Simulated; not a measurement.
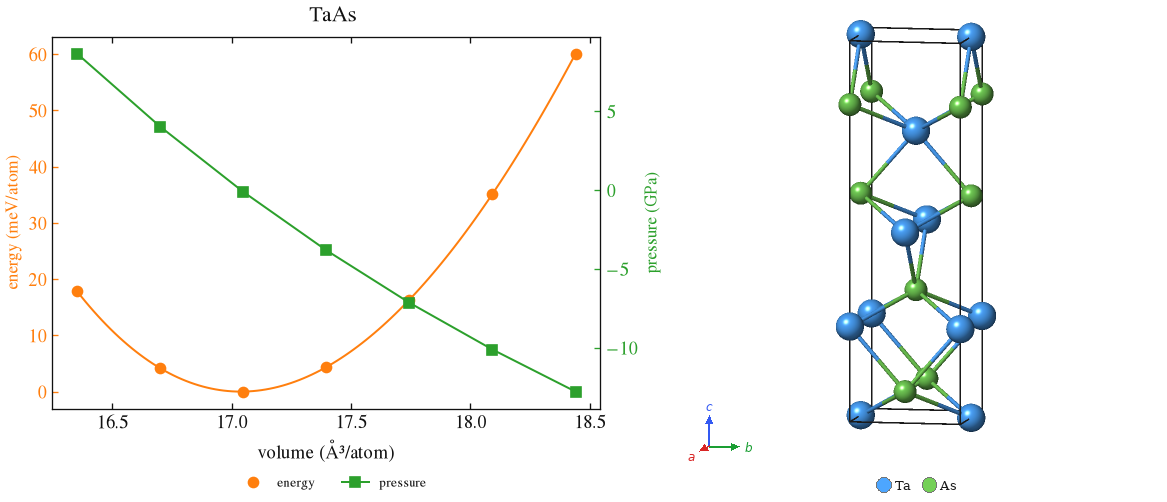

Plotted: energy and pressure against volume for TaAs, space group I4_1md (No. 109). The conventional cell is drawn beside the plot.

The given structure:
```yaml
crystal:
  lattice:
    - [-1.72181, 1.72181, 5.86794]
    - [1.72181, -1.72181, 5.86794]
    - [1.72181, 1.72181, -5.86794]
  atoms:
    - { symbol: Ta, position: [0.49997, 0.49997, 0.00000] }
    - { symbol: Ta, position: [0.24997, 0.74997, 0.50000] }
    - { symbol: As, position: [0.08263, 0.08263, 0.00000] }
    - { symbol: As, position: [0.83263, 0.33263, 0.50000] }
```

How it was computed, with an electronic-structure code: plane-wave DFT, no spin polarisation; energies at scaled volumes of the given cell, shape and fractions fixed, counted from the fit's minimum, third-order Birch-Murnaghan fit. Level: PBEsol.

| setting | value |
| --- | --- |
| k mesh | 11×11×11 |
| occupations | Fermi–Dirac |
| smearing width | 0.05 eV |
| potentials | built-in PAW |
| wave cutoff | 420 eV |
| density cutoff | 1680 eV |

Question: Give the fitted equation-of-state parameters.

Answer: A third-order Birch–Murnaghan fit gives V0 = 17.04 Å³/atom, B0 = 192 GPa and B′ = 4.4.

Question: Read off the course of the pressure.

Answer: It falls from 8.66 GPa at volume 16.35 Å³/atom to −12.79 GPa at 18.44 Å³/atom, and changes sign near 17.04 Å³/atom.

Keep in mind: shape and atomic fractions are frozen while scaling, which makes layered, chain and framework solids too stiff.

The PBEsol equation of state behind this (4 atoms in its input) took 3.9 min on 2 threads of Intel Xeon at 2.5 GHz (Skylake/Cascade Lake). The host was shared with other jobs. The program was a development build.
